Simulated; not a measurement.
# HgS: infrared lines

HgS (space group P3₂21, No. 154); a = 4.140 Å and c = 9.409 Å. Zone-centre modes computed with PBEsol by linear response (a plane-wave cutoff of 420 eV and 9 × 9 × 4 k-points), at the computed lattice constants. Each line is drawn with a width of 12 cm⁻¹, chosen for the plot; the lines are those of transverse modes, and the longitudinal ones of polar modes lie higher.

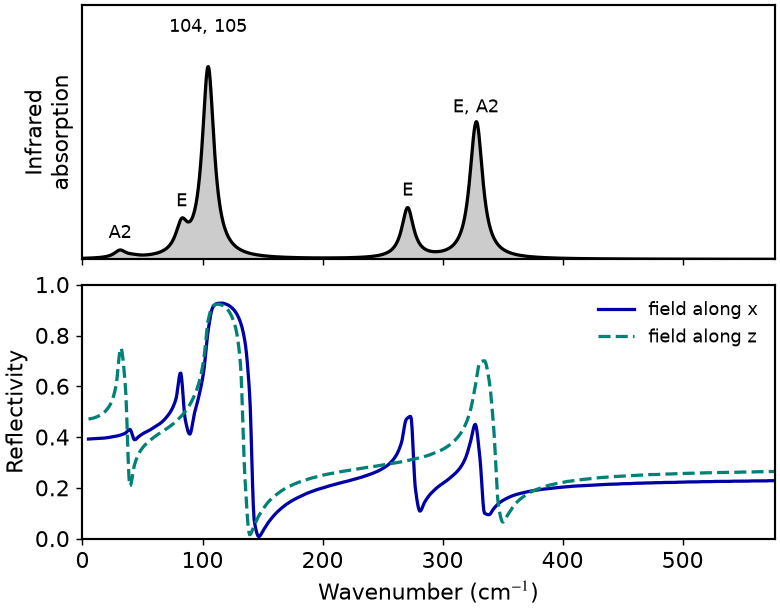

The primitive cell has six atoms, so there are 15 optical modes at the zone centre; they fall on ten frequencies. In the infrared spectrum the mode at 105.0 cm⁻¹ is the strongest. With the field along x more than 80 % of the light is reflected from about 105 to 135 cm⁻¹: the reststrahlen band. The reflectivity treats each mode as an oscillator whose damping is assumed to be 2 % of its frequency.

Its chains are held together partly by dispersion forces, which PBEsol leaves out, so the cell and its soft modes are uncertain.

Cost of the run (DFPT phonons, PBEsol, HgS, 6 atoms, k-mesh 9×9×4, cutoff 420 eV): 2.7 min of wall time on 8 threads of Arm Neoverse V2, shared host.
